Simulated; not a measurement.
# BSiH₃ (triplet): wB97M-V, B2PLYP, PBE-QIDH, RPA-PBE over vertical spin and charge gaps and displaced geometries, cc-pVDZ

How well do these functionals follow the top wave-function level for BSiH₃ (triplet) over vertical spin and charge gaps and displaced geometries?

Computed with an electronic-structure code, Gaussian basis. Level: cc-pVDZ, all electrons in the functionals, frozen cores in the correlation of double hybrids and RPA.

To be run: wB97M-V, B2PLYP, PBE-QIDH, RPA-PBE, at charge 0, triplet; charge 0, singlet; charge 0, quintet; charge 1, doublet; charge 1, quartet; displaced geometry v1; displaced geometry v2 (not every functional at every point).

23 further runs of the same task are left out: 3 for a known fault of the program, 7 that didn't finish, 13 set aside as unsound or not needed.

## Step 1: The system

The geometry is a PBE0/def2-TZVP stationary point (not a proven minimum).

5 atoms, charge 0, spin multiplicity 3.

Atoms are counted from 1 here; the program's logs count them from 0.

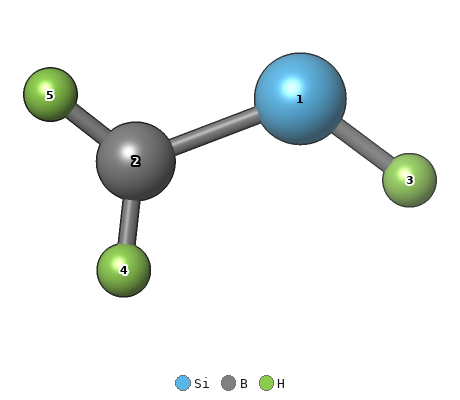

The structure; silicon blue, boron grey, hydrogen green; atoms are numbered from 1 in the order of the file.

No dispersion term is added; wB97M-V holds VV10 nonlocal correlation.

The geometry shown and the zero of energy belong to the point charge 0, triplet. The yardstick, UCCSDT(Q), and other wave-function levels (R restricted, U unrestricted, valence and pair active spaces) come from earlier runs.

## Step 2: wB97M-V, charge 0, triplet

The input, in.yaml:

```yaml
crystal:
  periodic: [false, false, false]
  atoms:
    - {symbol: Si, position_ang: [0.000000, -0.085926, 0.595821]}
    - {symbol: B, position_ang: [0.000000, 0.089951, -1.333031]}
    - {symbol: H, position_ang: [0.000000, 1.095005, 1.517690]}
    - {symbol: H, position_ang: [0.000000, 1.201588, -1.778382]}
    - {symbol: H, position_ang: [0.000000, -0.867120, -2.043536]}
basis:
  gaussian: {orbitals: cc-pVDZ}
magnetization: {spin_polarized: true, initial_magnetization: 2}
hamiltonian: {xc: {name: wB97M-V}}
output: {forces: true, orbitals: {seedname: orbitals}}
```

Run with:

```console
dft run in.yaml --threads 1 --pin off --events-out ev --progress --plain --max-ram 2393MiB
```

Log:

```text
Functional definition: wB97M-V
  name "wB97M-V"
  cite "Mardirossian & Head-Gordon, J. Chem. Phys. 144, 214110 (2016) doi:10.1063/1.4952647"
  cite "Becke, J. Chem. Phys. 107, 8554 (1997) doi:10.1063/1.475007"
  cite "Vydrov & Van Voorhis, J. Chem. Phys. 133, 244103 (2010) doi:10.1063/1.3521275"
  # Of w^i u^j: cxij and so on, Table III.
  parameter omega = 0.3/bohr
  parameter cx = 0.15
  parameter cx01 = 1.007
  parameter cx10 = 0.259
  parameter css00 = 0.443
  parameter css04 = -1.437
  parameter css10 = -4.535
  parameter css20 = -3.390
  parameter css43 = 4.278
  parameter cos00 = 1.000
  parameter cos10 = 1.358
  parameter cos20 = 2.924
  parameter cos21 = -8.812
  parameter cos60 = -1.390
  parameter cos61 = 9.142
  parameter b = 6.0
  parameter c = 0.01
  gx(w, u) = 1 - cx + cx01*u + cx10*w
  gss(w, u) = css00 + css04*u^4 + css10*w + css20*w^2 + css43*w^4*u^3
  gos(w, u) = cos00 + cos10*w + (cos20 + cos21*u)*w^2 + (cos60 + cos61*u)*w^6
  exchange = spin_sum(e_x_unif_sr(omega)*gx(b97_w, b97_u_x)) + cx*exact_x_sr(omega) + exact_x_lr(omega)
  correlation = spin_sum(e_c_pw_mod_same_spin*gss(b97_w, b97_u_same))
      + integral(e_c_pw_mod_opposite_spin*gos(b97_w_opposite, b97_u_opposite)) + vv10(b, c)
444 factors; integrals over basis functions are off by at most 1.4e-3 eV
169 factors; integrals over basis functions are off by at most 1.1e-5 eV
mean field evaluation 1: about -8596.9121 eV, gradient 1.1e1 eV
mean field evaluation 2: about -8597.5889 eV, gradient 6.4e0 eV
mean field evaluation 4: about -8597.9372 eV, gradient 3.8e-1 eV
mean field evaluation 8: about -8597.9923 eV, gradient 9.1e-2 eV
mean field evaluation 16: about -8597.9928 eV, gradient 2.6e-4 eV
mean field -8597.99280849 eV, -315.9704077831 hartree, gradient 5.6e-5 eV, S^2 2.001412; 0 other end points of the search recorded, 0 dependent functions left out
the calculation of the forces begins
reference -8597.99284307 eV, -315.9704090539 hartree; 12, 10 occupied and 35, 37 virtual orbitals, 444 factors
Total energy: -8597.99284307 eV, -315.9704090539 hartree
Atom 0 at     0.000000    -0.085926     0.595821 Å, force     0.000000    -0.117729     0.056157 eV/Å
Atom 1 at     0.000000     0.089951    -1.333031 Å, force     0.000000     0.000347     0.024473 eV/Å
Atom 2 at     0.000000     1.095005     1.517690 Å, force    -0.000000     0.100818     0.066317 eV/Å
Atom 3 at     0.000000     1.201588    -1.778382 Å, force     0.000000     0.168596    -0.050351 eV/Å
Atom 4 at     0.000000    -0.867120    -2.043536 Å, force    -0.000000    -0.152031    -0.096596 eV/Å
Dipole moment:     0.000000    -0.016284     0.175642 e Å
```

Wall time 6 s (1 thread of Arm Neoverse V2, shared host).

From the report: ⟨S²⟩ of the determinant 2.001 (pure triplet: 2.00).

## Step 3: wB97M-V, charge 0, singlet

in.yaml: that of step 2 with these lines changed.

```diff
@@ -10,3 +10,3 @@
   gaussian: {orbitals: cc-pVDZ}
-magnetization: {spin_polarized: true, initial_magnetization: 2}
+magnetization: {spin_polarized: true, initial_magnetization: 0}
 hamiltonian: {xc: {name: wB97M-V}}
```

Same command.

Log:

```text
Functional definition: wB97M-V
  name "wB97M-V"
  cite "Mardirossian & Head-Gordon, J. Chem. Phys. 144, 214110 (2016) doi:10.1063/1.4952647"
  cite "Becke, J. Chem. Phys. 107, 8554 (1997) doi:10.1063/1.475007"
  cite "Vydrov & Van Voorhis, J. Chem. Phys. 133, 244103 (2010) doi:10.1063/1.3521275"
  # Of w^i u^j: cxij and so on, Table III.
  parameter omega = 0.3/bohr
  parameter cx = 0.15
  parameter cx01 = 1.007
  parameter cx10 = 0.259
  parameter css00 = 0.443
  parameter css04 = -1.437
  parameter css10 = -4.535
  parameter css20 = -3.390
  parameter css43 = 4.278
  parameter cos00 = 1.000
  parameter cos10 = 1.358
  parameter cos20 = 2.924
  parameter cos21 = -8.812
  parameter cos60 = -1.390
  parameter cos61 = 9.142
  parameter b = 6.0
  parameter c = 0.01
  gx(w, u) = 1 - cx + cx01*u + cx10*w
  gss(w, u) = css00 + css04*u^4 + css10*w + css20*w^2 + css43*w^4*u^3
  gos(w, u) = cos00 + cos10*w + (cos20 + cos21*u)*w^2 + (cos60 + cos61*u)*w^6
  exchange = spin_sum(e_x_unif_sr(omega)*gx(b97_w, b97_u_x)) + cx*exact_x_sr(omega) + exact_x_lr(omega)
  correlation = spin_sum(e_c_pw_mod_same_spin*gss(b97_w, b97_u_same))
      + integral(e_c_pw_mod_opposite_spin*gos(b97_w_opposite, b97_u_opposite)) + vv10(b, c)
444 factors; integrals over basis functions are off by at most 1.4e-3 eV
169 factors; integrals over basis functions are off by at most 1.1e-5 eV
mean field evaluation 1: about -8593.9244 eV, gradient 1.8e1 eV
mean field evaluation 2: about -8593.8335 eV, gradient 1.9e1 eV
mean field evaluation 4: about -8596.7291 eV, gradient 4.8e-1 eV
mean field evaluation 8: about -8596.7824 eV, gradient 8.7e-2 eV
mean field evaluation 16: about -8596.7829 eV, gradient 1.6e-4 eV
mean field evaluation 32: about -8597.6240 eV, gradient 2.4e-4 eV
mean field evaluation 64: about -8596.7605 eV, gradient 3.9e-1 eV
mean field evaluation 96: about -8597.6099 eV, gradient 2.7e0 eV
mean field -8597.71109915 eV, -315.9600551559 hartree, gradient 3.8e-7 eV, S^2 1.002939; 6 other end points of the search recorded, 0 dependent functions left out
the calculation of the forces begins
reference -8597.71113398 eV, -315.9600564357 hartree; 11, 11 occupied and 36, 36 virtual orbitals, 444 factors
Total energy: -8597.71113398 eV, -315.9600564357 hartree
Atom 0 at     0.000000    -0.085926     0.595821 Å, force     0.000000    -0.104755    -0.063755 eV/Å
Atom 1 at     0.000000     0.089951    -1.333031 Å, force     0.000000    -0.068514     0.049854 eV/Å
Atom 2 at     0.000000     1.095005     1.517690 Å, force    -0.000000     0.125606     0.092691 eV/Å
Atom 3 at     0.000000     1.201588    -1.778382 Å, force     0.000000     0.207293    -0.001291 eV/Å
Atom 4 at     0.000000    -0.867120    -2.043536 Å, force    -0.000000    -0.159630    -0.077499 eV/Å
Dipole moment:     0.000000    -0.010976     0.211146 e Å
```

It took 25 s on 1 thread of Arm Neoverse V2, shared host.

From the report: ⟨S²⟩ of the determinant 1.003 (pure singlet: 0.00). The determinant is far from a pure spin state, so its energy mixes those of several spin states (harmless only where they are near-degenerate, as at dissociation).

From charge 0, triplet: +27.2 kJ/mol.

## Step 4: wB97M-V, charge 0, quintet

in.yaml: that of step 3 with these lines changed.

```diff
@@ -10,3 +10,3 @@
   gaussian: {orbitals: cc-pVDZ}
-magnetization: {spin_polarized: true, initial_magnetization: 0}
+magnetization: {spin_polarized: true, initial_magnetization: 4}
 hamiltonian: {xc: {name: wB97M-V}}
```

Same command.

Log:

```text
Functional definition: wB97M-V
  name "wB97M-V"
  cite "Mardirossian & Head-Gordon, J. Chem. Phys. 144, 214110 (2016) doi:10.1063/1.4952647"
  cite "Becke, J. Chem. Phys. 107, 8554 (1997) doi:10.1063/1.475007"
  cite "Vydrov & Van Voorhis, J. Chem. Phys. 133, 244103 (2010) doi:10.1063/1.3521275"
  # Of w^i u^j: cxij and so on, Table III.
  parameter omega = 0.3/bohr
  parameter cx = 0.15
  parameter cx01 = 1.007
  parameter cx10 = 0.259
  parameter css00 = 0.443
  parameter css04 = -1.437
  parameter css10 = -4.535
  parameter css20 = -3.390
  parameter css43 = 4.278
  parameter cos00 = 1.000
  parameter cos10 = 1.358
  parameter cos20 = 2.924
  parameter cos21 = -8.812
  parameter cos60 = -1.390
  parameter cos61 = 9.142
  parameter b = 6.0
  parameter c = 0.01
  gx(w, u) = 1 - cx + cx01*u + cx10*w
  gss(w, u) = css00 + css04*u^4 + css10*w + css20*w^2 + css43*w^4*u^3
  gos(w, u) = cos00 + cos10*w + (cos20 + cos21*u)*w^2 + (cos60 + cos61*u)*w^6
  exchange = spin_sum(e_x_unif_sr(omega)*gx(b97_w, b97_u_x)) + cx*exact_x_sr(omega) + exact_x_lr(omega)
  correlation = spin_sum(e_c_pw_mod_same_spin*gss(b97_w, b97_u_same))
      + integral(e_c_pw_mod_opposite_spin*gos(b97_w_opposite, b97_u_opposite)) + vv10(b, c)
444 factors; integrals over basis functions are off by at most 1.4e-3 eV
169 factors; integrals over basis functions are off by at most 1.1e-5 eV
mean field evaluation 1: about -8591.2732 eV, gradient 1.1e1 eV
mean field evaluation 2: about -8592.1568 eV, gradient 5.5e0 eV
mean field evaluation 4: about -8592.4321 eV, gradient 3.7e-1 eV
mean field evaluation 8: about -8592.4976 eV, gradient 1.0e-1 eV
mean field evaluation 16: about -8592.4987 eV, gradient 3.3e-3 eV
mean field -8592.49873095 eV, -315.7685041576 hartree, gradient 5.2e-5 eV, S^2 6.003377; 2 other end points of the search recorded, 0 dependent functions left out
the calculation of the forces begins
reference -8592.49876470 eV, -315.7685053980 hartree; 13, 9 occupied and 34, 38 virtual orbitals, 444 factors
Total energy: -8592.49876470 eV, -315.7685053980 hartree
Atom 0 at     0.000000    -0.085926     0.595821 Å, force    -0.000000    -1.670829     2.707812 eV/Å
Atom 1 at     0.000000     0.089951    -1.333031 Å, force     0.000000     1.981032    -3.923089 eV/Å
Atom 2 at     0.000000     1.095005     1.517690 Å, force    -0.000000     0.606838    -0.218541 eV/Å
Atom 3 at     0.000000     1.201588    -1.778382 Å, force    -0.000000     0.521443     0.659890 eV/Å
Atom 4 at     0.000000    -0.867120    -2.043536 Å, force    -0.000000    -1.438485     0.773928 eV/Å
Dipole moment:     0.000000     0.028542     0.333811 e Å
```

Wall time 6.5 s (1 thread of Arm Neoverse V2, shared host).

From the report: ⟨S²⟩ of the determinant 6.003 (pure quintet: 6.00).

From charge 0, triplet: +530.1 kJ/mol.

## Step 5: wB97M-V, charge 1, doublet

in.yaml: that of step 4 with these lines changed.

```diff
@@ -10,4 +10,5 @@
   gaussian: {orbitals: cc-pVDZ}
-magnetization: {spin_polarized: true, initial_magnetization: 4}
+total_charge: 1
+magnetization: {spin_polarized: true, initial_magnetization: 1}
 hamiltonian: {xc: {name: wB97M-V}}
-output: {forces: true, orbitals: {seedname: orbitals}}
+output: {orbitals: {seedname: orbitals}}
```

Same command.

Log (excerpt; [...] marks lines left out):

```text
Functional definition: wB97M-V
  name "wB97M-V"
  cite "Mardirossian & Head-Gordon, J. Chem. Phys. 144, 214110 (2016) doi:10.1063/1.4952647"
  cite "Becke, J. Chem. Phys. 107, 8554 (1997) doi:10.1063/1.475007"
  cite "Vydrov & Van Voorhis, J. Chem. Phys. 133, 244103 (2010) doi:10.1063/1.3521275"
  # Of w^i u^j: cxij and so on, Table III.
[...]
  gx(w, u) = 1 - cx + cx01*u + cx10*w
[...]
444 factors; integrals over basis functions are off by at most 1.4e-3 eV
169 factors; integrals over basis functions are off by at most 1.1e-5 eV
[...]
mean field -8589.48266273 eV, -315.6576656947 hartree, gradient 5.4e-6 eV, S^2 0.751245; 2 other end points of the search recorded, 0 dependent functions left out
reference -8589.48269853 eV, -315.6576670106 hartree; 11, 10 occupied and 36, 37 virtual orbitals, 444 factors
Total energy: -8589.48269853 eV, -315.6576670106 hartree
```

It took 11 s on 1 thread of Arm Neoverse V2, shared host.

From the report: ⟨S²⟩ of the determinant 0.751 (pure doublet: 0.75).

From charge 0, triplet: +821.1 kJ/mol.

## Step 6: wB97M-V, charge 1, quartet

in.yaml: that of step 5 with these lines changed.

```diff
@@ -11,4 +11,4 @@
 total_charge: 1
-magnetization: {spin_polarized: true, initial_magnetization: 1}
+magnetization: {spin_polarized: true, initial_magnetization: 3}
 hamiltonian: {xc: {name: wB97M-V}}
-output: {orbitals: {seedname: orbitals}}
+output: {forces: true, orbitals: {seedname: orbitals}}
```

Same command.

Log:

```text
Functional definition: wB97M-V
  name "wB97M-V"
  cite "Mardirossian & Head-Gordon, J. Chem. Phys. 144, 214110 (2016) doi:10.1063/1.4952647"
  cite "Becke, J. Chem. Phys. 107, 8554 (1997) doi:10.1063/1.475007"
  cite "Vydrov & Van Voorhis, J. Chem. Phys. 133, 244103 (2010) doi:10.1063/1.3521275"
  # Of w^i u^j: cxij and so on, Table III.
  parameter omega = 0.3/bohr
  parameter cx = 0.15
  parameter cx01 = 1.007
  parameter cx10 = 0.259
  parameter css00 = 0.443
  parameter css04 = -1.437
  parameter css10 = -4.535
  parameter css20 = -3.390
  parameter css43 = 4.278
  parameter cos00 = 1.000
  parameter cos10 = 1.358
  parameter cos20 = 2.924
  parameter cos21 = -8.812
  parameter cos60 = -1.390
  parameter cos61 = 9.142
  parameter b = 6.0
  parameter c = 0.01
  gx(w, u) = 1 - cx + cx01*u + cx10*w
  gss(w, u) = css00 + css04*u^4 + css10*w + css20*w^2 + css43*w^4*u^3
  gos(w, u) = cos00 + cos10*w + (cos20 + cos21*u)*w^2 + (cos60 + cos61*u)*w^6
  exchange = spin_sum(e_x_unif_sr(omega)*gx(b97_w, b97_u_x)) + cx*exact_x_sr(omega) + exact_x_lr(omega)
  correlation = spin_sum(e_c_pw_mod_same_spin*gss(b97_w, b97_u_same))
      + integral(e_c_pw_mod_opposite_spin*gos(b97_w_opposite, b97_u_opposite)) + vv10(b, c)
444 factors; integrals over basis functions are off by at most 1.4e-3 eV
169 factors; integrals over basis functions are off by at most 1.1e-5 eV
mean field evaluation 1: about -8584.3337 eV, gradient 1.6e1 eV
mean field evaluation 2: about -8585.6480 eV, gradient 1.1e1 eV
mean field evaluation 4: about -8586.7155 eV, gradient 4.9e-1 eV
mean field evaluation 8: about -8586.7891 eV, gradient 1.3e-1 eV
mean field evaluation 16: about -8586.7912 eV, gradient 2.1e-3 eV
mean field -8586.79119116 eV, -315.5587559389 hartree, gradient 2.9e-5 eV, S^2 3.753810; 2 other end points of the search recorded, 0 dependent functions left out
the calculation of the forces begins
reference -8586.79122561 eV, -315.5587572051 hartree; 12, 9 occupied and 35, 38 virtual orbitals, 444 factors
Total energy: -8586.79122561 eV, -315.5587572051 hartree
Atom 0 at     0.000000    -0.085926     0.595821 Å, force     0.000000    -2.133629     1.147627 eV/Å
Atom 1 at     0.000000     0.089951    -1.333031 Å, force     0.000000     1.948219    -2.604390 eV/Å
Atom 2 at     0.000000     1.095005     1.517690 Å, force    -0.000000     1.106037    -0.007408 eV/Å
Atom 3 at     0.000000     1.201588    -1.778382 Å, force    -0.000000     0.478690     0.690859 eV/Å
Atom 4 at     0.000000    -0.867120    -2.043536 Å, force    -0.000000    -1.399317     0.773312 eV/Å
Dipole moment:     0.000000     0.085146     0.040424 e Å
```

It took 7 s on 1 thread of Arm Neoverse V2, shared host.

From the report: ⟨S²⟩ of the determinant 3.754 (pure quartet: 3.75).

From charge 0, triplet: +1080.8 kJ/mol.

## Step 7: wB97M-V, displaced geometry v1

The input, in.yaml:

```yaml
crystal:
  periodic: [false, false, false]
  atoms:
    - {symbol: Si, position_ang: [0.002777, -0.082245, 0.602380]}
    - {symbol: B, position_ang: [0.001943, 0.077489, -1.337625]}
    - {symbol: H, position_ang: [0.049907, 1.141853, 1.470483]}
    - {symbol: H, position_ang: [-0.052869, 1.185622, -1.795787]}
    - {symbol: H, position_ang: [-0.095254, -0.866907, -2.112430]}
basis:
  gaussian: {orbitals: cc-pVDZ}
magnetization: {spin_polarized: true, initial_magnetization: 2}
hamiltonian: {xc: {name: wB97M-V}}
output: {orbitals: {seedname: orbitals}}
```

The command is unchanged.

Log (excerpt; [...] marks lines left out):

```text
Functional definition: wB97M-V
  name "wB97M-V"
  cite "Mardirossian & Head-Gordon, J. Chem. Phys. 144, 214110 (2016) doi:10.1063/1.4952647"
  cite "Becke, J. Chem. Phys. 107, 8554 (1997) doi:10.1063/1.475007"
  cite "Vydrov & Van Voorhis, J. Chem. Phys. 133, 244103 (2010) doi:10.1063/1.3521275"
  # Of w^i u^j: cxij and so on, Table III.
[...]
  gx(w, u) = 1 - cx + cx01*u + cx10*w
[...]
444 factors; integrals over basis functions are off by at most 1.4e-3 eV
169 factors; integrals over basis functions are off by at most 1.0e-5 eV
[...]
mean field -8597.96759835 eV, -315.9694813276 hartree, gradient 6.7e-5 eV, S^2 2.001443; 0 other end points of the search recorded, 0 dependent functions left out
reference -8597.96763287 eV, -315.9694825962 hartree; 12, 10 occupied and 35, 37 virtual orbitals, 444 factors
Total energy: -8597.96763287 eV, -315.9694825962 hartree
```

It took 5.5 s on 1 thread of Arm Neoverse V2, shared host.

From the report: ⟨S²⟩ of the determinant 2.001 (pure triplet: 2.00).

From charge 0, triplet: +2.4 kJ/mol.

## Step 8: wB97M-V, displaced geometry v2

The input, in.yaml:

```yaml
crystal:
  periodic: [false, false, false]
  atoms:
    - {symbol: Si, position_ang: [0.047367, -0.083233, 0.594182]}
    - {symbol: B, position_ang: [-0.117507, 0.101018, -1.323076]}
    - {symbol: H, position_ang: [-0.040886, 1.073648, 1.519465]}
    - {symbol: H, position_ang: [0.042222, 1.124961, -1.758393]}
    - {symbol: H, position_ang: [-0.060836, -0.962880, -2.126430]}
basis:
  gaussian: {orbitals: cc-pVDZ}
magnetization: {spin_polarized: true, initial_magnetization: 2}
hamiltonian: {xc: {name: wB97M-V}}
output: {forces: true, orbitals: {seedname: orbitals}}
```

Same command.

Log:

```text
Functional definition: wB97M-V
  name "wB97M-V"
  cite "Mardirossian & Head-Gordon, J. Chem. Phys. 144, 214110 (2016) doi:10.1063/1.4952647"
  cite "Becke, J. Chem. Phys. 107, 8554 (1997) doi:10.1063/1.475007"
  cite "Vydrov & Van Voorhis, J. Chem. Phys. 133, 244103 (2010) doi:10.1063/1.3521275"
  # Of w^i u^j: cxij and so on, Table III.
  parameter omega = 0.3/bohr
  parameter cx = 0.15
  parameter cx01 = 1.007
  parameter cx10 = 0.259
  parameter css00 = 0.443
  parameter css04 = -1.437
  parameter css10 = -4.535
  parameter css20 = -3.390
  parameter css43 = 4.278
  parameter cos00 = 1.000
  parameter cos10 = 1.358
  parameter cos20 = 2.924
  parameter cos21 = -8.812
  parameter cos60 = -1.390
  parameter cos61 = 9.142
  parameter b = 6.0
  parameter c = 0.01
  gx(w, u) = 1 - cx + cx01*u + cx10*w
  gss(w, u) = css00 + css04*u^4 + css10*w + css20*w^2 + css43*w^4*u^3
  gos(w, u) = cos00 + cos10*w + (cos20 + cos21*u)*w^2 + (cos60 + cos61*u)*w^6
  exchange = spin_sum(e_x_unif_sr(omega)*gx(b97_w, b97_u_x)) + cx*exact_x_sr(omega) + exact_x_lr(omega)
  correlation = spin_sum(e_c_pw_mod_same_spin*gss(b97_w, b97_u_same))
      + integral(e_c_pw_mod_opposite_spin*gos(b97_w_opposite, b97_u_opposite)) + vv10(b, c)
444 factors; integrals over basis functions are off by at most 1.3e-3 eV
169 factors; integrals over basis functions are off by at most 1.1e-5 eV
mean field evaluation 1: about -8596.6222 eV, gradient 1.0e1 eV
mean field evaluation 2: about -8597.2759 eV, gradient 6.3e0 eV
mean field evaluation 4: about -8597.6088 eV, gradient 3.8e-1 eV
mean field evaluation 8: about -8597.6617 eV, gradient 9.4e-2 eV
mean field evaluation 16: about -8597.6622 eV, gradient 3.1e-4 eV
mean field -8597.66221462 eV, -315.9582586826 hartree, gradient 8.3e-5 eV, S^2 2.001602; 0 other end points of the search recorded, 0 dependent functions left out
the calculation of the forces begins
reference -8597.66224929 eV, -315.9582599566 hartree; 12, 10 occupied and 35, 37 virtual orbitals, 444 factors
Total energy: -8597.66224929 eV, -315.9582599566 hartree
Atom 0 at     0.047367    -0.083233     0.594182 Å, force    -0.319747    -0.391618    -0.039710 eV/Å
Atom 1 at    -0.117507     0.101018    -1.323076 Å, force     0.594427    -3.897657    -0.720418 eV/Å
Atom 2 at    -0.040886     1.073648     1.519465 Å, force     0.099734     0.305537     0.221257 eV/Å
Atom 3 at     0.042222     1.124961    -1.758393 Å, force    -0.069275     2.183313    -0.923614 eV/Å
Atom 4 at    -0.060836    -0.962880    -2.126430 Å, force    -0.305138     1.800425     1.462485 eV/Å
Dipole moment:     0.014103     0.029094     0.208264 e Å
```

Run time: 6 s. Hardware: 1 thread of Arm Neoverse V2, shared host.

From the report: ⟨S²⟩ of the determinant 2.002 (pure triplet: 2.00).

From charge 0, triplet: +31.9 kJ/mol.

(Part 1 of 3 ends here.)
